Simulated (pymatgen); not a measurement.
# X-ray and neutron powder patterns of NiP

NiP, orthorhombic, space group Pbca (No. 61); a = 4.881 Å, b = 6.890 Å and c = 6.050 Å. The two patterns below are simulations from the same structure, for Cu Kα radiation (1.5418 Å) and neutrons of 1.622 Å (without magnetic scattering). The axis d doesn’t depend on the wavelength, so lines of the same planes stand at the same place.

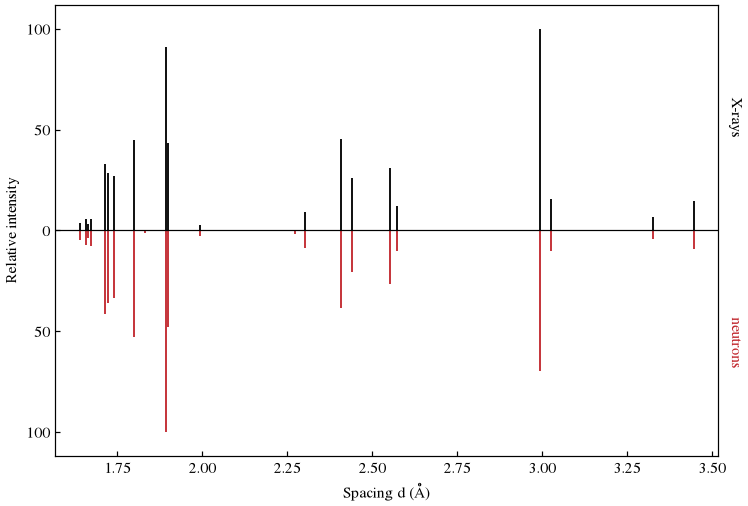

In the range that both cover, (021) (d = 2.994 Å) is the strongest line with X-rays and (221) (d = 1.892 Å) with neutrons. (021) goes from 100 % with X-rays to 70 % with neutrons. X-rays scatter from electrons, so Ni with 28 of them outweighs P with 15, and the atoms' scattering falls off towards small d. Neutrons scatter from nuclei, without such a fall-off, and with scattering lengths that have nothing to do with the number of electrons: 10.3 fm for Ni and 5.1 fm for P. The X-ray pattern was computed with the atoms at rest, the neutron pattern with B factors of 1.0 to 1.7 Å². Both patterns are scaled to their strongest line in the range shown, and some weak lines are left out.

Run times and hardware (pymatgen, NiP), all on 1 thread of Arm Neoverse V2, shared host:

| run | wall time |
| --- | --- |
| X-ray powder pattern | 1.2 s |
| neutron powder pattern | 1.1 s |
